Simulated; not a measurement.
## Single-point calculation, with input and output: LiMn$_{4}$O$_{8}$ (part 1 of 2)

- system: LiMn$_{4}$O$_{8}$ (C2/m, 13 atoms in the cell)
- method: DFT, r2SCAN, plane waves, PAW, spin-polarised

The structure derives from a Materials Project entry. Figures and captions count atoms from 1; the log counts them from 0 in places.

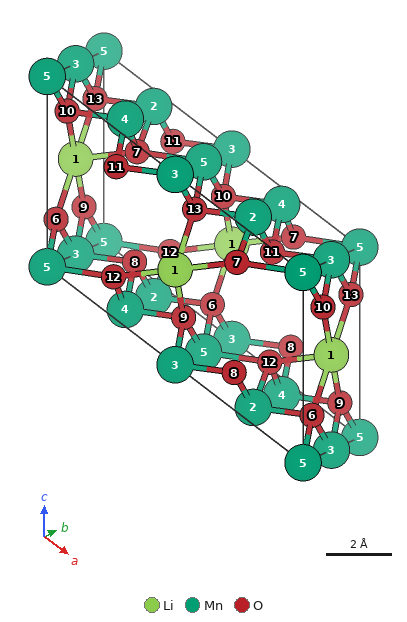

Figure 1. The structure as given in the input (ball-and-stick view of the cell 2 times as large as that of the calculation, set on its symmetry axes, seen slightly off an axis; atoms are numbered from 1 in the order of the input). An atom can appear more than once, as a periodic image. Near neighbours in the periodic cell (some may lie outside the picture): Li has 6 O at 2.03 to 2.21 Å; Mn has 6 O at 1.88 to 2.17 Å; O has 1 Li at 2.03 to 2.21 Å and 3 Mn at 1.88 to 2.17 Å; O has 3 Mn at 1.92 to 1.93 Å.

## Input
```yaml
crystal:
  lattice:
    - [5.065950065, -2.8392398832, -0.0085771125]
    - [5.065950065, 2.8392398832, -0.0085771125]
    - [-3.3800611222, 0.0, 4.9107072617]
  atoms:
    - { symbol: Li, position: [0.5, 0.5, 0.5] }
    - { symbol: Mn, position: [0.5, 0.0, 0.0], spin: 2.81 }
    - { symbol: Mn, position: [0.5, 0.5, 0.0], spin: 2.87 }
    - { symbol: Mn, position: [0.0, 0.5, 0.0], spin: 2.81 }
    - { symbol: Mn, position: [0.0, 0.0, 0.0], spin: 3.63 }
    - { symbol: O, position: [0.7247260501, 0.2320051654, 0.1934536468] }
    - { symbol: O, position: [0.7410378692, 0.7410378692, 0.7861101648], spin: 0.13 }
    - { symbol: O, position: [0.7304891682, 0.7304891682, 0.1964466337] }
    - { symbol: O, position: [0.2320051654, 0.7247260501, 0.1934536468] }
    - { symbol: O, position: [0.7679948346, 0.2752739499, 0.8065463532] }
    - { symbol: O, position: [0.2695108318, 0.2695108318, 0.8035533663] }
    - { symbol: O, position: [0.2589621308, 0.2589621308, 0.2138898352], spin: 0.13 }
    - { symbol: O, position: [0.2752739499, 0.7679948346, 0.8065463532] }
  symmetry: { detect: false }
basis:
  ecutwfc: 500
kpoints:
  mp_grid: { grid: [6, 6, 6] }
hamiltonian:
  xc: r2scan
scf:
  occupations: { method: gaussian, width: 0.01 }
output:
  forces: true
  eigenvalues: true
  stress: true
magnetization:
  spin_polarized: true
```

Run on 2 threads of INTEL XEON PLATINUM @ 2.10GHz (Emerald Rapids), 24 GiB of memory available, shared host.

Run as:
```bash
dft run input.yaml --threads 2 --pin off --max-ram 5120MiB --backend cpu --events-out ev --progress --plain --runs-dir out
```

## Output
```
Engine: dft, x86_64-unknown-linux-gnu
Pseudopotentials: kind: paw
Pseudopotential: Li, paw, valence charge 3, recommended cutoff 500 eV (meta_gga), Li.paw
Pseudopotential: Mn, paw, valence charge 15, recommended cutoff 500 eV (meta_gga), Mn.paw
Pseudopotential: O, paw, valence charge 6, recommended cutoff 500 eV (meta_gga), O.paw
Functional definition: r2SCAN
  parameter k0 = 0.174
  parameter k1 = 0.065
  parameter a1 = 4.9479
  exchange = r2scan_x(k0 = k0, k1 = k1, a1 = a1)
  correlation = r2scan_c
Crystal: 13 atoms, lattice volume = 141.101 Å³
Basis set: ecut = 500 eV, 3583 PW (Γ), exchange–correlation on 180×180×180 points (64 copies of the dense FFT grid, shifted against one another)
Bands: 75, of which v1, the nominal top of the filled ones, is band 56 counted from 1 (55 counted from 0)
Symmetry: 1 space group operations
k-points: 112 of 216 (time reversal used)
Non-local potential: Li, projectors of the file, l = 0: 3, l = 1: 2, l = 2: 1
Non-local potential: Mn, projectors of the file, l = 0: 3, l = 1: 2, l = 2: 3, l = 3: 1
Non-local potential: O, projectors of the file, l = 0: 2, l = 1: 2, l = 2: 1
PAW form: soft (Blöchl's): semilocal exchange-correlation on the pseudo side does not see the compensation charge
PAW frozen core: Mn, regenerated for the run's functional (the file was generated under x = pbe(κ = 0.804, μ = 0.2195149727645171), c = pbe(β = 0.06672455060314922))
PAW frozen core: O, regenerated for the run's functional (the file was generated under x = pbe(κ = 0.804, μ = 0.2195149727645171), c = pbe(β = 0.06672455060314922))
PAW one-centre angular grid: Li, 302 points (default); XC on 327 of its mesh's 2665 points in the sphere
PAW one-centre angular grid: Mn, 590 points (default); XC on 160 Gauss nodes
PAW one-centre angular grid: O, 302 points (default); XC on 160 Gauss nodes
Initial density: superposition of atomic densities (chi_scale 0.1, normalization cell, long waves kept (reshape's long-wave potential 0.16 eV rms))
Starting moments: Σ|m| = 12.38 μB on 6 of 13 sites
Initial wavefunctions: pseudopotential atomic-orbital guess
Functional: x = r2scan, c = r2scan; τ floored in thin density (d = 2e-4 eV/Å³)
SCF iter   1: F=—  HF=-20370.066711 eV  |F-HF|=—  |Δ(HF+E_count)|=         —  Δρ=9.82e-2 (↑9.82e-2 ↓3.30e-2)  dr2=1.85e1  dr2_τ=1.34e-1  dr2_m=2.81e0  M=12.871 μB ∫|m|=13.405 μB  β_m=1.00  ethr=3.10e-3  ⟨swp⟩=6.6  Hψ=62054  notcnv=0  defer=323
Mixer restart at iter 1: flushing history
preconditioner: auto → Kerker (q_TF=auto, 2.621 Å⁻¹)  [metal: Δε(μ)=0.003 eV  Ē_g=11.845 eV  σ=0.010 eV  W_gap=0.18  n_scr=52 (ndim 8)  ℏωp=27.4 eV  f_vac=0.097  D(μ)=3.84/eV (n_scr^D=26)]
spin=Collinear: Kerker preconditioning applied to the charge; magnetization (m = ρ↑ − ρ↓) channel mixes plain (no charge-response kernel on spin).
SCF iter   2: F=—  HF=-20371.020426 eV  |F-HF|=—  |Δ(HF+E_count)|=   9.54e-1  Δρ=3.11e-2 (↑2.88e-2 ↓3.11e-2)  dr2=6.12e0  dr2_τ=7.18e-2  dr2_m=8.53e-2  M=12.946 μB ∫|m|=13.394 μB  β_m=1.00  ethr=3.10e-3  ⟨swp⟩=2.6  Hψ=35989  notcnv=0  defer=1849  κ⁻¹=1.0e0(r=1)
preconditioner: auto → Resta (q_TF=auto, 2.621 Å⁻¹)  ε∞=6.1  [insulator: Δε(μ)=0.020 eV  Ē_g=12.143 eV  σ=0.010 eV  W_gap=0.52  n_scr=52 (ndim 8)  ℏωp=27.4 eV  f_vac=0.096  D(μ)=1.93/eV (n_scr^D=14)  ε∞_Penn≈6.1]
spin=Collinear: Resta preconditioning applied to the charge; magnetization (m = ρ↑ − ρ↓) channel mixes plain (no charge-response kernel on spin).
SCF iter   3: F=—  HF=-20373.214838 eV  |F-HF|=—  |Δ(HF+E_count)|=    2.19e0  Δρ=1.66e-2 (↑1.66e-2 ↓1.60e-2)  dr2=2.16e0  dr2_τ=1.46e-2  dr2_m=6.60e-3  M=13.000 μB ∫|m|=13.366 μB  β_m=1.00  ethr=3.10e-3  ⟨swp⟩=3.1  Hψ=29186  notcnv=0  defer=1852  κ⁻¹=9.9e-2(r=2)
SCF iter   4: F=—  HF=-20374.732034 eV  |F-HF|=—  |Δ(HF+E_count)|=    1.52e0  Δρ=1.18e-2 (↑9.90e-3 ↓1.18e-2)  dr2=9.53e-1  dr2_τ=6.02e-3  dr2_m=4.53e-3  M=13.000 μB ∫|m|=13.349 μB  β_m=1.00  ethr=1.95e-3  ⟨swp⟩=2.3  Hψ=22591  notcnv=0  defer=1876  κ⁻¹=1.0e-2(r=3)
SCF iter   5: F=—  HF=-20375.260248 eV  |F-HF|=—  |Δ(HF+E_count)|=   5.28e-1  Δρ=5.35e-3 (↑5.35e-3 ↓5.15e-3)  dr2=1.75e-1  dr2_τ=1.62e-3  dr2_m=3.73e-3  M=13.000 μB ∫|m|=13.354 μB  β_m=1.00  ethr=8.59e-4  ⟨swp⟩=3.0  Hψ=34729  notcnv=0  defer=1868  κ⁻¹=1.8e-3(r=4)
SCF iter   6: F=—  HF=-20375.257715 eV  |F-HF|=—  |Δ(HF+E_count)|=         —  Δρ=4.00e-3 (↑3.81e-3 ↓4.00e-3)  dr2=7.69e-2  dr2_τ=9.74e-4  dr2_m=5.99e-4  M=13.000 μB ∫|m|=13.355 μB  β_m=1.00  ethr=1.57e-4  ⟨swp⟩=2.5  Hψ=23107  notcnv=0  defer=1834
Mixer restart at iter 6: flushing history
SCF iter   7: F=—  HF=-20375.280040 eV  |F-HF|=—  |Δ(HF+E_count)|=   2.23e-2  Δρ=3.00e-3 (↑2.92e-3 ↓3.00e-3)  dr2=5.09e-2  dr2_τ=5.65e-4  dr2_m=3.69e-5  M=13.000 μB ∫|m|=13.353 μB  β_m=1.00  ethr=6.93e-5  ⟨swp⟩=2.0  Hψ=19626  notcnv=0  defer=1842  κ⁻¹=1.0e0(r=1)
SCF iter   8: F=—  HF=-20375.309844 eV  |F-HF|=—  |Δ(HF+E_count)|=   2.98e-2  Δρ=9.97e-4 (↑9.97e-4 ↓8.80e-4)  dr2=5.75e-3  dr2_τ=7.13e-5  dr2_m=2.09e-4  M=13.000 μB ∫|m|=13.358 μB  β_m=1.00  ethr=4.59e-5  ⟨swp⟩=2.2  Hψ=27006  notcnv=0  defer=1842  κ⁻¹=1.2e-2(r=2)
SCF iter   9: F=—  HF=-20375.311615 eV  |F-HF|=—  |Δ(HF+E_count)|=   1.77e-3  Δρ=7.07e-4 (↑7.07e-4 ↓7.01e-4)  dr2=4.08e-3  dr2_τ=2.84e-5  dr2_m=4.22e-6  M=13.000 μB ∫|m|=13.363 μB  β_m=1.00  ethr=5.18e-6  ⟨swp⟩=2.0  Hψ=19338  notcnv=0  defer=1842  κ⁻¹=4.5e-3(r=3)
SCF iter  10: F=—  HF=-20375.312754 eV  |F-HF|=—  |Δ(HF+E_count)|=   1.14e-3  Δρ=3.45e-4 (↑3.11e-4 ↓3.45e-4)  dr2=1.12e-3  dr2_τ=6.69e-6  dr2_m=9.28e-6  M=13.000 μB ∫|m|=13.365 μB  β_m=1.00  ethr=3.67e-6  ⟨swp⟩=2.9  Hψ=25701  notcnv=0  defer=1842  κ⁻¹=2.1e-3(r=4)
SCF iter  11: F=—  HF=-20375.312584 eV  |F-HF|=—  |Δ(HF+E_count)|=   1.71e-4  Δρ=2.14e-4 (↑2.14e-4 ↓2.05e-4)  dr2=1.73e-4  dr2_τ=3.34e-6  dr2_m=2.04e-6  M=13.000 μB ∫|m|=13.364 μB  β_m=1.00  ethr=1.00e-6  ⟨swp⟩=2.0  Hψ=25461  notcnv=0  defer=1842  κ⁻¹=7.3e-4(r=5)
SCF iter  12: F=—  HF=-20375.312743 eV  |F-HF|=—  |Δ(HF+E_count)|=   1.60e-4  Δρ=1.62e-4 (↑1.62e-4 ↓1.58e-4)  dr2=7.60e-5  dr2_τ=1.73e-6  dr2_m=5.20e-7  M=13.000 μB ∫|m|=13.364 μB  β_m=1.00  ethr=1.56e-7  ⟨swp⟩=2.6  Hψ=26080  notcnv=0  defer=1842  κ⁻¹=2.1e-4(r=6)
SCF iter  13: F=—  HF=-20375.312913 eV  |F-HF|=—  |Δ(HF+E_count)|=   1.70e-4  Δρ=5.24e-5 (↑5.24e-5 ↓4.86e-5)  dr2=1.01e-5  dr2_τ=1.44e-7  dr2_m=7.63e-8  M=13.000 μB ∫|m|=13.364 μB  β_m=1.00  ethr=6.84e-8  ⟨swp⟩=2.0  Hψ=31422  notcnv=0  defer=1842  κ⁻¹=5.2e-5(r=7)
SCF iter  14: F=—  HF=-20375.312923 eV  |F-HF|=—  |Δ(HF+E_count)|=   9.79e-6  Δρ=2.59e-5 (↑2.37e-5 ↓2.59e-5)  dr2=2.67e-6  dr2_τ=4.01e-8  dr2_m=1.54e-8  M=13.000 μB ∫|m|=13.364 μB  β_m=1.00  ethr=9.10e-9  ⟨swp⟩=2.0  Hψ=23811  notcnv=0  defer=1842  κ⁻¹=1.6e-5(r=8)
SCF iter  15: F=—  HF=-20375.312927 eV  |F-HF|=—  |Δ(HF+E_count)|=   4.16e-6  Δρ=1.12e-5 (↑1.12e-5 ↓1.07e-5)  dr2=5.37e-7  dr2_τ=9.07e-9  dr2_m=3.21e-9  M=13.000 μB ∫|m|=13.364 μB  β_m=1.00  ethr=2.40e-9  ⟨swp⟩=2.0  Hψ=26638  notcnv=0  defer=1842  κ⁻¹=2.3e-6(r=8)
SCF iter  16: F=—  HF=-20375.312927 eV  |F-HF|=—  |Δ(HF+E_count)|=   5.08e-7  Δρ=6.69e-6 (↑6.30e-6 ↓6.69e-6)  dr2=1.87e-7  dr2_τ=3.61e-9  dr2_m=8.83e-10  M=13.000 μB ∫|m|=13.364 μB  β_m=1.00  ethr=4.84e-10  ⟨swp⟩=2.3  Hψ=29044  notcnv=0  defer=1842  κ⁻¹=2.6e-5(r=8)
SCF iter  17: F=-20375.312927 eV  HF=-20375.312927 eV  |F-HF|=9.12e-9  |Δ(HF+E_count)|=   6.98e-8  Δρ=3.06e-6 (↑2.84e-6 ↓3.06e-6)  dr2=3.69e-8  dr2_τ=6.63e-10  dr2_m=6.48e-10  M=13.000 μB ∫|m|=13.364 μB  ethr=9.01e-11  ⟨swp⟩=12.6  Hψ=81720  notcnv=0
SCF 1 converged in 17 iterations: F = -20375.312927 eV  dr2 = 3.69e-8
  greatest PAW one-centre occupation: 1.003 electrons in one spin orbital (limit 2), on the Mn atom at site 4 (counted from 0), in its partial waves of l = 1
```

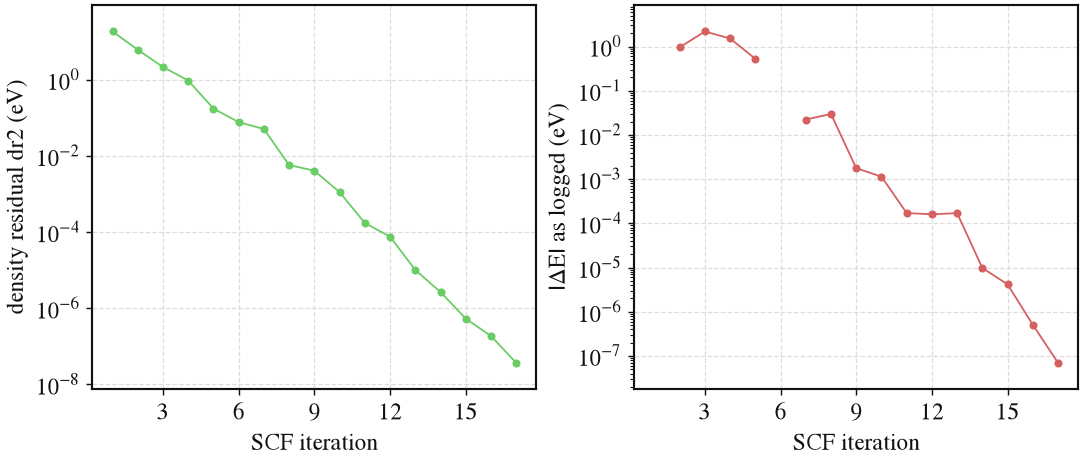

Figure 2. Convergence of the self-consistent field: density residual dr2 and size of the energy change against the SCF iteration. The residual falls at every step.

Run time: the run behind this (13 atoms in its input) took 4.1 min of wall time on 2 threads of Intel Xeon Platinum 8581C (Emerald Rapids). The machine was shared, and the program was a development build.
